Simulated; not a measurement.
# Which phonons couple to the electrons of SrRu₂As₂

SrRu₂As₂ in the tetragonal space group I4/mmm, with a = 4.167 Å and c = 10.950 Å. Computed with PBEsol: phonons by linear response on 4 × 4 × 4 wavevectors and couplings interpolated to a 20 × 20 × 20 mesh, at the computed lattice constants.

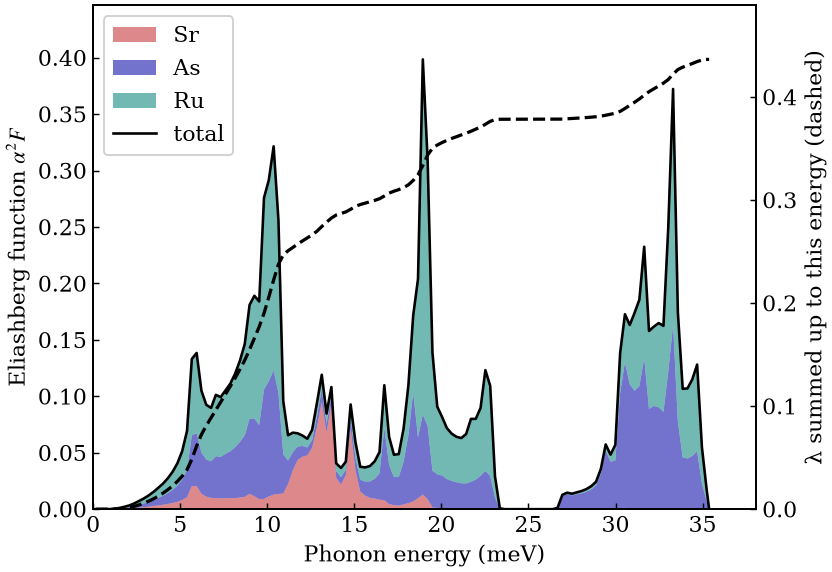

α²F counts the phonons at each energy, weighted by how strongly they scatter electrons at the Fermi level; λ is twice the integral of α²F(ω)/ω. The dashed line ends at λ = 0.44. Half of it comes from phonons under 10.3 meV, although α²F peaks at 18.9 meV: each phonon counts with one over its energy. Ru accounts for 50 % of λ. The logarithmic mean of the phonon energies, weighted by the coupling, is 11.3 meV. The density of states at the Fermi level is 0.84 per eV, spin and cell. Halving the mesh of the coupling within this run changes λ by 11 %, so it is settled no better than that.

Cost of the run (DFPT phonons and electron-phonon coupling, PBEsol, SrAs2Ru2, 5 atoms, k-mesh 12×12×12, cutoff 420 eV, q-mesh 4×4×4, dense mesh 20×20×20): 5.5 min of wall time on 1 × NVIDIA GB200 (shared by up to 2 runs) with 16 threads of Arm Neoverse V2, shared host.
